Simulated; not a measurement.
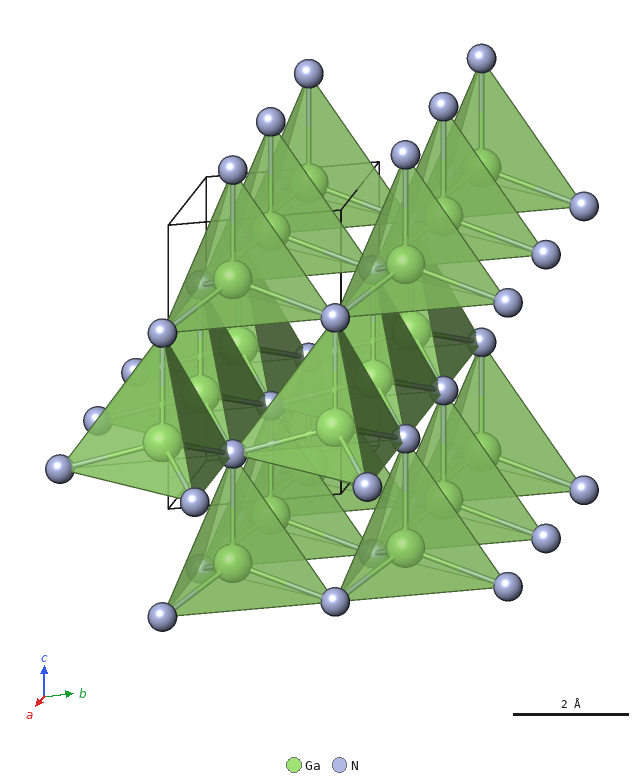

*The starting structure (polyhedral view of the cell of the calculation, repeated 3 × 2 × 1, seen slightly off an axis; polyhedra are completed across the faces of the cell).*

## Run report: GaN, geometry relaxation (part 1 of 2)

- system: GaN (P6₃mc, 4 atoms in the cell)
- method: DFT, r2SCAN, plane-wave PAW, default files, scalar-relativistic, no spin polarisation

The structure derives from an entry of the Crystallography Open Database. It belongs to a series of runs on one base structure; here: functional r2SCAN, ions relaxed at fixed cell.

## Input file
```yaml
crystal:
  lattice:
    - [3.18, 0.0, 0.0]
    - [-1.59, 2.753960784, 0.0]
    - [0.0, 0.0, 5.166]
  atoms:
    - { symbol: Ga, position: [0.3333333333, 0.6666666667, 0.0] }
    - { symbol: Ga, position: [0.6666666667, 0.3333333333, 0.5] }
    - { symbol: "N", position: [0.3333333333, 0.6666666667, 0.385] }
    - { symbol: "N", position: [0.6666666667, 0.3333333333, 0.885] }
kpoints:
  mp_grid: { grid: [12, 12, 7] }
scf:
  occupations: { method: fermi_dirac, width: 0.01 }
hamiltonian:
  xc: r2scan
  pseudopotentials: { kind: paw }
output:
  forces: true
  stress: true
  populations: true
  efg:
    quadrupole_moments_barn: { Ga: 0.107, "N": 0.02044 }
    contact_densities: true
  write_density: true
  write_potential: true
  elf: true
  volumetric_format: npy
relax:
  f_tol: 0.02
  max_steps: 60
```

Run as:
```bash
dft run input.yaml --threads 1 --pin off --max-ram 3072MiB --backend cpu --events-out ev --progress --plain --runs-dir out
```

## What the program printed
```
Warning: output.stress: scf.convergence.dr2_threshold = 1e-7 eV (the SCF's general default) is looser than the 4e-10 eV advised for a printed stress (1e-10 eV for each atom of the cell: 4). What an SCF threshold leaves in a stress goes as its square root, and in the free energy as the threshold itself, and one threshold admits the most on a small cell: of the crystals measured, under no hybrid functional and no lock of the moments, on runs that ended without the residual-converged pass, on stresses that held no estimate of that error, the worst erred by over 100 MPa in a component at 1e-7 eV an atom and by under 5 at 1e-10. Every solve of this run answers to scf.convergence.dr2_threshold, and the tensor of one is reported: a single SCF on the reported geometry and on this run's grids (its basis.xc_grid and basis.ecutrho_ratio typed), with scf.convergence.dr2_threshold at 4e-10 eV or tighter, prints it and tightens no other solve. Else set scf.convergence.dr2_threshold to 4e-10 eV or tighter. The threshold is an SCF's pass mark: one that does not reach it within its budget of iterations ends unconverged, or closes short of it on a stop that the run arms, and scf.convergence.dr2_threshold's page says what that costs each kind of run
Engine: dft, aarch64-unknown-linux-gnu
Pseudopotentials: kind: paw
Pseudopotential: Ga, paw, valence charge 13, recommended cutoff 500 eV (meta_gga), Ga.paw
Pseudopotential: N, paw, valence charge 5, recommended cutoff 500 eV (meta_gga), N.paw
Functional definition: r2SCAN
  parameter k0 = 0.174
  parameter k1 = 0.065
  parameter a1 = 4.9479
  exchange = r2scan_x(k0 = k0, k1 = k1, a1 = a1)
  correlation = r2scan_c
Crystal: 4 atoms, lattice volume = 45.242 Å³
Basis set: ecut = 500 eV, 1129 PW (Γ), exchange–correlation on 96×96×160 points (64 copies of the dense FFT grid, shifted against one another)
Bands: 22, of which v1, the nominal top of the filled ones, is band 18 counted from 1 (17 counted from 0)
Symmetry: 12 space group operations
Space group: P63mc (ITA 186), of the structure as read, at distance tolerance 3.6e-5 Å
k-points: 76 of 1008 (time reversal used)
Non-local potential: Ga, projectors of the file, l = 0: 2, l = 1: 2, l = 2: 3, l = 3: 1
Non-local potential: N, projectors of the file, l = 0: 2, l = 1: 2, l = 2: 1
PAW form: soft (Blöchl's): semilocal exchange-correlation on the pseudo side does not see the compensation charge
PAW frozen core: Ga, regenerated for the run's functional (the file was generated under x = pbe(κ = 0.804, μ = 0.2195149727645171), c = pbe(β = 0.06672455060314922))
PAW frozen core: N, regenerated for the run's functional (the file was generated under x = pbe(κ = 0.804, μ = 0.2195149727645171), c = pbe(β = 0.06672455060314922))
PAW one-centre angular grid: Ga, 590 points (default); XC on 160 Gauss nodes
PAW one-centre angular grid: N, 302 points (default); XC on 160 Gauss nodes
Initial density: superposition of atomic densities (neutral atoms: chi_scale 0, normalization atom), corrected by the library's trained network
Initial wavefunctions: pseudopotential atomic-orbital guess
Functional: x = r2scan, c = r2scan; τ floored in thin density (d = 2e-4 eV/Å³)
SCF iter   1: F=—  HF=-8352.691222 eV  |F-HF|=—  |Δ(HF+E_count)|=         —  Δρ=1.26e-2  dr2=2.71e-2  dr2_τ=1.96e-1  ethr=1.77e-3  ⟨swp⟩=5.5  Hψ=7104  notcnv=0
preconditioner: auto → Resta (q_TF=auto, 2.626 Å⁻¹)  ε∞=4.5  [insulator: Δε(μ)=2.302 eV  Ē_g=17.696 eV  σ=0.010 eV  W_gap=1.00  n_scr=22 (ndim 8)  ℏωp=33.1 eV  f_vac=0.008  D(μ)=0.00/eV (n_scr^D=0)  ε∞_Penn≈4.5]
SCF iter   2: F=—  HF=-8352.755306 eV  |F-HF|=—  |Δ(HF+E_count)|=   6.41e-2  Δρ=5.91e-3  dr2=9.61e-3  dr2_τ=3.18e-4  ethr=7.51e-5  ⟨swp⟩=3.0  Hψ=4184  notcnv=0
SCF iter   3: F=—  HF=-8352.754737 eV  |F-HF|=—  |Δ(HF+E_count)|=   5.69e-4  Δρ=3.71e-3  dr2=2.67e-3  dr2_τ=8.93e-5  ethr=2.67e-5  ⟨swp⟩=3.0  Hψ=3207  notcnv=0
SCF iter   4: F=—  HF=-8352.754740 eV  |F-HF|=—  |Δ(HF+E_count)|=   2.38e-6  Δρ=3.04e-4  dr2=2.24e-5  dr2_τ=8.31e-6  ethr=7.42e-6  ⟨swp⟩=3.0  Hψ=3275  notcnv=0
SCF iter   5: F=—  HF=-8352.754763 eV  |F-HF|=—  |Δ(HF+E_count)|=   2.33e-5  Δρ=1.30e-4  dr2=4.02e-6  dr2_τ=4.25e-7  ethr=6.22e-8  ⟨swp⟩=2.0  Hψ=2885  notcnv=0
SCF iter   6: F=-8352.754767 eV  HF=-8352.754768 eV  |F-HF|=2.34e-7  |Δ(HF+E_count)|=   4.36e-6  Δρ=3.29e-5  dr2=5.20e-7  dr2_τ=2.35e-8  ethr=1.12e-8  ⟨swp⟩=8.7  Hψ=13244  notcnv=0
SCF 1 converged in 6 iterations: F = -8352.754767 eV  dr2 = 5.20e-7
  greatest PAW one-centre occupation: 0.995 electrons in one spin orbital (limit 2), on the Ga atom at site 0 (counted from 0), in its partial waves of l = 2
relax step   1: F+E_penalty+E_count = -8352.75476727 eV  Δ(F+E_penalty+E_count) = +0.000e0 eV  max|allowed force component| = 4.451e-1 eV/Å  Δτ_max = 0.0000 Å  (6 SCF iters, dr2 threshold 1.00e-5 eV, accepted)
Initial density: handed on by an earlier stage of this run
Initial wavefunctions: those handed on with the density
iter 1 solved again at ethr=1.33e-6 eV; its pass at ethr=3.10e-3 eV (dr2=4.77e-4 eV) is discarded
SCF iter   1: F=—  HF=-8352.763676 eV  |F-HF|=—  |Δ(HF+E_count)|=         —  Δρ=1.53e-3  dr2=4.83e-4  dr2_τ=2.18e-3  ethr=1.33e-6  ⟨swp⟩=2.0  Hψ=5730  notcnv=0
preconditioner: auto → Resta (q_TF=auto, 2.626 Å⁻¹)  ε∞=4.6  [insulator: Δε(μ)=2.366 eV  Ē_g=17.572 eV  σ=0.010 eV  W_gap=1.00  n_scr=22 (ndim 8)  ℏωp=33.1 eV  f_vac=0.011  D(μ)=0.00/eV (n_scr^D=0)  ε∞_Penn≈4.6]
SCF iter   2: F=—  HF=-8352.764241 eV  |F-HF|=—  |Δ(HF+E_count)|=   5.66e-4  Δρ=7.82e-4  dr2=1.30e-4  dr2_τ=2.63e-6  ethr=1.33e-6  ⟨swp⟩=2.1  Hψ=3339  notcnv=0
SCF iter   3: F=—  HF=-8352.764236 eV  |F-HF|=—  |Δ(HF+E_count)|=   5.85e-6  Δρ=1.32e-4  dr2=5.24e-6  dr2_τ=5.57e-7  ethr=3.44e-8  ⟨swp⟩=7.0  Hψ=13060  notcnv=0
SCF iter   4: F=-8352.764240 eV  HF=-8352.764240 eV  |F-HF|=9.78e-8  |Δ(HF+E_count)|=   4.85e-6  Δρ=5.40e-5  dr2=8.56e-7  dr2_τ=5.32e-8  ethr=1.45e-8  ⟨swp⟩=8.1  Hψ=12798  notcnv=0
SCF 2 converged in 4 iterations: F = -8352.764240 eV  dr2 = 8.56e-7
  Residual-converged pass: ⟨swp⟩=1.1  Hψ=1981  notcnv=0  max |occ|·‖R‖ = 7.1e-9 eV (tolerance 1.0e-8 eV)  dr2=8.56e-7  dr2_τ=5.32e-8  dr2_onsite=1.74e-7  max |Δocc| = 0.0e0
  greatest PAW one-centre occupation: 0.995 electrons in one spin orbital (limit 2), on the Ga atom at site 1 (counted from 0), in its partial waves of l = 2
relax step   2: F+E_penalty+E_count = -8352.76424046 eV  Δ(F+E_penalty+E_count) = -9.473e-3 eV  max|allowed force component| = 3.197e-1 eV/Å  Δτ_max = 0.0062 Å  (4 SCF iters, dr2 threshold 1.24e-5 eV, accepted)
SCF iter   1: F=—  HF=-8352.769820 eV  |F-HF|=—  |Δ(HF+E_count)|=         —  Δρ=3.86e-3  dr2=3.11e-3  dr2_τ=1.40e-2  ethr=8.51e-5  ⟨swp⟩=3.6  Hψ=5034  notcnv=0
preconditioner: auto → Resta (q_TF=auto, 2.626 Å⁻¹)  ε∞=4.6  [insulator: Δε(μ)=2.390 eV  Ē_g=17.568 eV  σ=0.010 eV  W_gap=1.00  n_scr=22 (ndim 8)  ℏωp=33.1 eV  f_vac=0.011  D(μ)=0.00/eV (n_scr^D=0)  ε∞_Penn≈4.6]
SCF iter   2: F=—  HF=-8352.773373 eV  |F-HF|=—  |Δ(HF+E_count)|=   3.55e-3  Δρ=1.97e-3  dr2=8.48e-4  dr2_τ=1.64e-5  ethr=8.63e-6  ⟨swp⟩=3.1  Hψ=3988  notcnv=0
SCF iter   3: F=—  HF=-8352.773336 eV  |F-HF|=—  |Δ(HF+E_count)|=   3.63e-5  Δρ=3.36e-4  dr2=3.27e-5  dr2_τ=3.28e-6  ethr=2.36e-6  ⟨swp⟩=2.0  Hψ=3172  notcnv=0
SCF iter   4: F=—  HF=-8352.773368 eV  |F-HF|=—  |Δ(HF+E_count)|=   3.16e-5  Δρ=1.31e-4  dr2=4.96e-6  dr2_τ=2.02e-7  ethr=1.77e-8  ⟨swp⟩=9.0  Hψ=13591  notcnv=0
SCF iter   5: F=-8352.773369 eV  HF=-8352.773371 eV  |F-HF|=1.42e-6  |Δ(HF+E_count)|=   2.83e-6  Δρ=4.68e-5  dr2=8.19e-7  dr2_τ=1.18e-7  ethr=1.38e-8  ⟨swp⟩=8.1  Hψ=13176  notcnv=0
SCF 3 converged in 5 iterations: F = -8352.773369 eV  dr2 = 8.19e-7
relax step   3: F+E_penalty+E_count = -8352.77336928 eV  Δ(F+E_penalty+E_count) = -9.129e-3 eV  max|allowed force component| = 3.701e-2 eV/Å  Δτ_max = 0.0156 Å  (5 SCF iters, dr2 threshold 6.39e-6 eV, accepted)
SCF iter   1: F=—  HF=-8352.773446 eV  |F-HF|=—  |Δ(HF+E_count)|=         —  Δρ=3.73e-4  dr2=2.86e-5  dr2_τ=1.32e-4  ethr=8.14e-7  ⟨swp⟩=2.5  Hψ=4616  notcnv=0
preconditioner: auto → Resta (q_TF=auto, 2.626 Å⁻¹)  ε∞=4.6  [insulator: Δε(μ)=2.397 eV  Ē_g=17.566 eV  σ=0.010 eV  W_gap=1.00  n_scr=22 (ndim 8)  ℏωp=33.1 eV  f_vac=0.011  D(μ)=0.00/eV (n_scr^D=0)  ε∞_Penn≈4.6]
SCF iter   2: F=—  HF=-8352.773481 eV  |F-HF|=—  |Δ(HF+E_count)|=   3.51e-5  Δρ=1.86e-4  dr2=7.22e-6  dr2_τ=1.67e-7  ethr=7.95e-8  ⟨swp⟩=2.8  Hψ=3738  notcnv=0
SCF iter   3: F=—  HF=-8352.773481 eV  |F-HF|=—  |Δ(HF+E_count)|=   3.84e-8  Δρ=3.83e-5  dr2=4.32e-7  dr2_τ=3.73e-8  ethr=2.01e-8  ⟨swp⟩=2.0  Hψ=2877  notcnv=0
SCF iter   4: F=-8352.773481 eV  HF=-8352.773481 eV  |F-HF|=2.55e-8  |Δ(HF+E_count)|=   1.65e-7  Δρ=1.79e-5  dr2=8.28e-8  dr2_τ=4.29e-9  ethr=2.78e-10  ⟨swp⟩=7.7  Hψ=12529  notcnv=0
SCF 4 converged in 4 iterations: F = -8352.773481 eV  dr2 = 8.28e-8
relax step   4: F+E_penalty+E_count = -8352.77348117 eV  Δ(F+E_penalty+E_count) = -1.119e-4 eV  max|allowed force component| = 5.271e-4 eV/Å  Δτ_max = 0.0015 Å  (4 SCF iters, accepted)
NSCF: frozen V_eff on 76 k-points
the band table was solved once a step of the walk had ended and its energy, with any forces and stress, was formed, with the checks that follow a solve (9020 applications of the Hamiltonian). They found nothing against the state; the energy, forces and stress were not computed again (output.eigenvalues in the input reference)
iter 1 solved again at ethr=2.30e-10 eV; its pass at ethr=3.10e-3 eV (dr2=8.28e-8 eV) is discarded
SCF iter   1: F=—  HF=-8352.773481 eV  |F-HF|=—  |Δ(HF+E_count)|=         —  Δρ=1.79e-5  dr2=8.28e-8  dr2_τ=4.29e-9  ethr=2.30e-10  ⟨swp⟩=1.0  Hψ=6918  notcnv=0
preconditioner: auto → Resta (q_TF=auto, 2.626 Å⁻¹)  ε∞=4.6  [insulator: Δε(μ)=2.397 eV  Ē_g=17.565 eV  σ=0.010 eV  W_gap=1.00  n_scr=22 (ndim 8)  ℏωp=33.1 eV  f_vac=0.011  D(μ)=0.00/eV (n_scr^D=0)  ε∞_Penn≈4.6]
SCF iter   2: F=-8352.773481 eV  HF=-8352.773481 eV  |F-HF|=1.01e-8  |Δ(HF+E_count)|=   4.66e-9  Δρ=1.05e-5  dr2=3.05e-8  dr2_τ=1.21e-9  ethr=2.30e-10  ⟨swp⟩=7.0  Hψ=9970  notcnv=0
SCF 5 converged in 2 iterations: F = -8352.773481 eV  dr2 = 3.05e-8
```

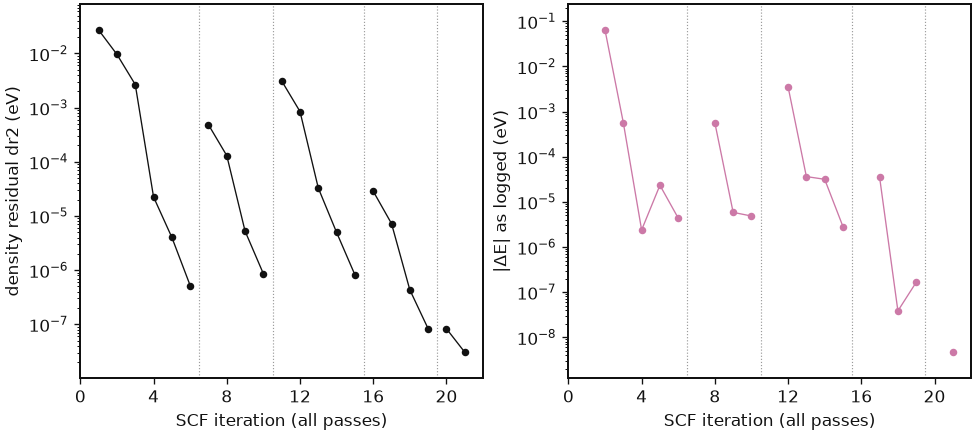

*Convergence of the self-consistent field: density residual dr2 and size of the energy change against the SCF iteration. Dotted lines part the SCF passes that the log prints in full.*

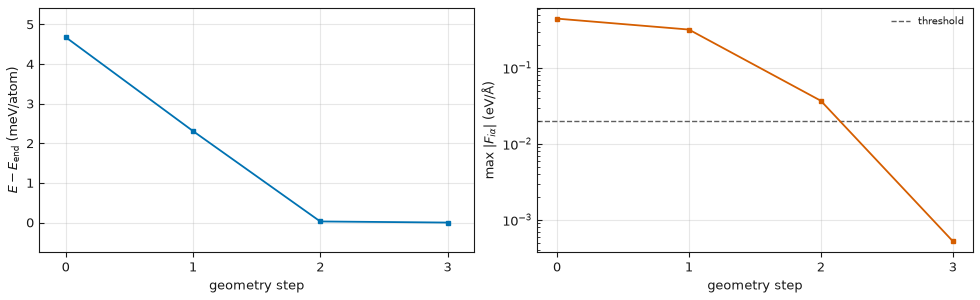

*Progress of the relaxation, step by step (the first geometry is step 0 here and step 1 in the log).*

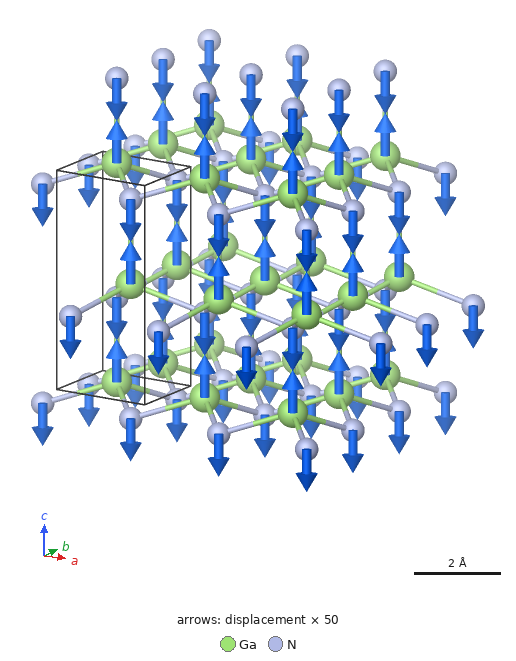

*The starting structure with the displacements as blue arrows, magnified 50 times (ball-and-stick view of the cell of the calculation, repeated 3 × 3 × 1, with bonded neighbours outside it, seen slightly off an axis).*

After 3 geometry steps the energy has fallen by 4.7 meV per atom. The largest force component goes from 0.45 to 0.00053 eV/Å. The largest moves, 0.020 Å, are those of Ga1, Ga2, N3 and N4. Largest moves by element: Ga 0.020 Å, N 0.020 Å. The lattice vectors keep their values. Among the contacts that change: Ga1–N3 1.989 → 1.948 Å, Ga1–N4 1.930 → 1.943 Å. The space group stays P6_3mc (No. 186). (Atoms are counted from 1 in the order of the input.)

Time and hardware: the run behind this (4 atoms in its input) took 86 s (wall time) on one thread of Arm Neoverse V2, with a peak memory of 0.54 GiB. The host was shared, and the program was a development build.
